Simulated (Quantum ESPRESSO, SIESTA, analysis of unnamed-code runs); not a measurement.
## NaCl (Fm-3m):Ag_Na, a ladder of methods on one cell (SIESTA)

Question: at which Fermi levels does Ag_Na in NaCl (Fm-3m) change its charge, and how much of the answer depends on the k-points? The model is a cell of 54 host atoms with 1 Na taken out and 1 Ag put in.

Calculated with SIESTA 5.4.2; SIESTA numerical-orbital DFT, PBEsol, DZP basis, PseudoDojo 0.4.1 potentials converted to PSML; charged supercells in a uniform background, point-charge correction with alignment at far sites.

**1. The starting structure**

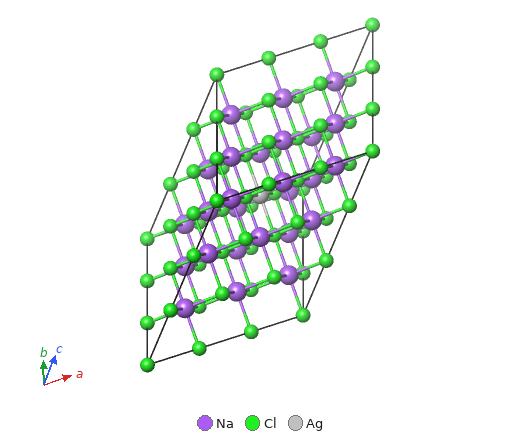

The cell as given, from a free direction (sodium purple, chlorine green, silver light grey). Bonds to atoms that aren't drawn are left out. Some periodic images of atoms are drawn too.

The cell holds 54 atoms: 26 Na, 27 Cl and 1 Ag. Its edges and angles: a = 11.900 Å, b = 11.900 Å, c = 11.900 Å, α = 59.9°, β = 59.9°, γ = 59.9°. It derives from NaCl (space group Fm-3m). Nearest the centre at fractional (0.333, 0.667, 0.667): Ag35 at 0.00 Å, Cl16 at 2.80 Å, Cl28 at 2.80 Å, Cl18 at 2.80 Å, Cl12 at 2.80 Å, Cl30 at 2.80 Å, Cl34 at 2.80 Å, Na21 at 3.96 Å.

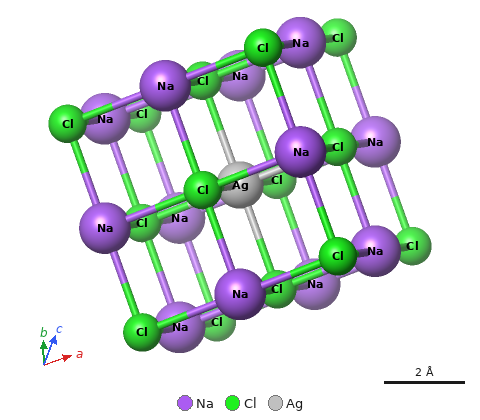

The atoms within 5 Å of the centre.

As a file:

```xyz
54
Lattice="0.0065 8.4148 8.4148 8.4148 0.0065 8.4148 8.4148 8.4148 0.0065" Properties=species:S:1:pos:R:3 pbc="T T T"
Na    0.0000    0.0000    0.0000
Cl    2.8060    2.8060    2.8060
Na    2.8049    2.8049    0.0022
Cl    5.6110    5.6110    2.8082
Na    5.6099    5.6099    0.0043
Cl    8.4159    8.4159    2.8103
Na    2.8049    0.0022    2.8049
Cl    5.6110    2.8082    5.6110
Na    5.6099    2.8071    2.8071
Cl    8.4159    5.6131    5.6131
Na    8.4148    5.6120    2.8093
Cl   11.2209    8.4181    5.6153
Na    5.6099    0.0043    5.6099
Cl    8.4159    2.8103    8.4159
Na    8.4148    2.8093    5.6120
Cl   11.2209    5.6153    8.4181
Na   11.2198    5.6142    5.6142
Cl   14.0258    8.4202    8.4202
Na    0.0022    2.8049    2.8049
Cl    2.8082    5.6110    5.6110
Na    2.8071    5.6099    2.8071
Cl    5.6131    8.4159    5.6131
Na    5.6120    8.4148    2.8093
Cl    8.4181   11.2209    5.6153
Na    2.8071    2.8071    5.6099
Cl    5.6131    5.6131    8.4159
Na    5.6120    5.6120    5.6120
Cl    8.4181    8.4181    8.4181
Na    8.4170    8.4170    5.6142
Cl   11.2230   11.2230    8.4202
Na    5.6120    2.8093    8.4148
Cl    8.4181    5.6153   11.2209
Na    8.4170    5.6142    8.4170
Cl   11.2230    8.4202   11.2230
Ag   11.2219    8.4191    8.4191
Cl   14.0279   11.2252   11.2252
Na    0.0043    5.6099    5.6099
Cl    2.8103    8.4159    8.4159
Na    2.8093    8.4148    5.6120
Cl    5.6153   11.2209    8.4181
Na    5.6142   11.2198    5.6142
Cl    8.4202   14.0258    8.4202
Na    2.8093    5.6120    8.4148
Cl    5.6153    8.4181   11.2209
Na    5.6142    8.4170    8.4170
Cl    8.4202   11.2230   11.2230
Na    8.4191   11.2219    8.4191
Cl   11.2252   14.0279   11.2252
Na    5.6142    5.6142   11.2198
Cl    8.4202    8.4202   14.0258
Na    8.4191    8.4191   11.2219
Cl   11.2252   11.2252   14.0279
Na   11.2241   11.2241   11.2241
Cl   14.0301   14.0301   14.0301
```

Screening for the image-charge correction: ε∞ = 2.57, ε0 = 5.87, from a response run on this crystal (DFPT, PBEsol, Quantum ESPRESSO) at that run's own cell.

The cell's shortest repeat is 11.9 Å.

The primitive cell was relaxed at this level beforehand, to 44.09 Å³.

The defect-free supercell was relaxed beforehand, from displaced atoms: they ended at most 0.01 Å from the sites they started about, so the symmetric structure holds.

**2. Band edges**

Levels are counted from the valence top, which comes from the unit cell, dense mesh; the energy of the host comes from the defect-free supercell at the defects' own k-points, so that the host's part of the sampling error cancels.

Input file host.fdf:

```
SystemName                      NaCl
SystemLabel                     host
NumberOfSpecies                 2
NumberOfAtoms                   2
%block ChemicalSpeciesLabel
  1   11 Na
  2   17 Cl
%endblock ChemicalSpeciesLabel
LatticeConstant                 1.0 Ang
%block LatticeVectors
     0.002156000     2.804943000     2.804943000
     2.804943000     0.002156000     2.804943000
     2.804943000     2.804943000     0.002156000
%endblock LatticeVectors
AtomicCoordinatesFormat         Fractional
%block AtomicCoordinatesAndAtomicSpecies
     0.000000000     0.000000000     0.000000000  1
     0.500000000     0.500000000     0.500000000  2
%endblock AtomicCoordinatesAndAtomicSpecies
%block kgrid.MonkhorstPack
   10   0   0  0.00
    0  10   0  0.00
    0   0  10  0.00
%endblock kgrid.MonkhorstPack
XC.Functional                   GGA
XC.Authors                      PBEsol
PAO.BasisSize                   DZP
PAO.EnergyShift                 0.005 Ry
Mesh.Cutoff                     300 Ry
OccupationFunction              FD
ElectronicTemperature           0.01 eV
MaxSCFIterations                150
SCF.MustConverge                true
SCF.Mixer.Method                Pulay
SCF.Mixer.Weight                0.2
SCF.Mixer.History               10
SCF.DM.Tolerance                1.0e-4
SCF.H.Tolerance                 1.0e-3 eV
WriteForces                     true
Charge.Mulliken                 end
```

Run with:

```
$ OMP_NUM_THREADS=1 siesta host.fdf > host.out
```

What it wrote:

```text
Version         : 5.4.2

                           ***********************
                           *  WELCOME TO SIESTA  *
                           ***********************

[...]
reinit: Reading from file host.fdf

reinit: -----------------------------------------------------------------------
reinit: System Name: NaCl
reinit: -----------------------------------------------------------------------
reinit: System Label: host
reinit: -----------------------------------------------------------------------

initatom: Reading input for the pseudopotentials and atomic orbitals ----------
Species number:   1 Atomic number:   11 Label: Na
Species number:   2 Atomic number:   17 Label: Cl

[... pseudopotential checks and orbital generation ...]

prinput: Basis input

PAO.BasisType split

%block ChemicalSpeciesLabel
    1   11 Na                      # Species index, atomic number, species label
    2   17 Cl                      # Species index, atomic number, species label
%endblock ChemicalSpeciesLabel

%block PAO.Basis                 # Define Basis set
# WARNING: This information might be incomplete!
[...]
(Free)E + p*V (eV/cell)    -1689.9382
Target enthalpy (eV/cell)    -1689.9509
[...]
siesta: Final energy (eV):
siesta:  Band Struct. =    -381.369569
siesta:       Kinetic =     906.705212
siesta:       Hartree =     556.093853
siesta:         Exch. =    -284.136537
siesta:         Corr. =     -21.399691
siesta:   Exch.-corr. =    -305.536228
siesta:  Ion-electron =   -2052.274634
siesta:       Ion-ion =    -794.939146
siesta:         Total =   -1689.950942
siesta:         Fermi =      -7.664162
[...]
siesta: Stress tensor (static) (eV/Ang**3):
siesta:    -0.000289   -0.000182   -0.000182
siesta:    -0.000182   -0.000289   -0.000182
siesta:    -0.000182   -0.000182   -0.000289
[...]
siesta: Cell volume =         44.086041 Ang**3
[...]
siesta: Pressure (static):
siesta:                Solid            Molecule  Units
siesta:           0.00000314          0.00000314  Ry/Bohr**3
siesta:           0.00028871          0.00028871  eV/Ang**3
siesta:           0.46255690          0.46255690  kBar
[...]
mulliken: Qtot =       16.000

Mulliken Atomic Populations:
Atom #   charge [q] valence [e]  Species
     1     0.310335    8.689665  Na
     2    -0.310335    7.310335  Cl
 Total    -0.000000

Job completed
```

Run time: 14 s. Hardware: 1 MPI rank of Intel Xeon Platinum 8259CL at 2.50GHz (Skylake/Cascade Lake), shared host; peak memory 0.2 GiB.

The gap at this level is 5.10 eV.

Test of the sampling: at one point at (¼, ¼, ¼) the host's energy lies 4 meV an atom above its value on the primitive cell's dense mesh, close enough for the relaxations.

(Part 1 of 3 ends here.)

[Logs are printed without paths, hosts, clocks, repeated set-up lines and the standing remarks that a program may print on its own settings, such as how far it seeks lower states.]

[Hosts, paths, dates, database ids (printed as entryN), source tags and the programs' standing remarks are cut or masked in the printed files.]

[For some hosts the program warned that the k-mesh of the response run may be too coarse for force constants and the static dielectric constant; such warnings are not shown here.]

[Charge tables in the logs are Mulliken or Hirshfeld populations, whose sizes and signs can differ; where basis functions stand at a vacancy, SIESTA counts their charge against the missing atom's valence.]

[In relaxation paths of CP2K, step 0 can be the structure after the first move, since the trajectory file begins there, and the last row can be the final structure solved once more.]

[This study's Quantum ESPRESSO runs used version 7.5.]
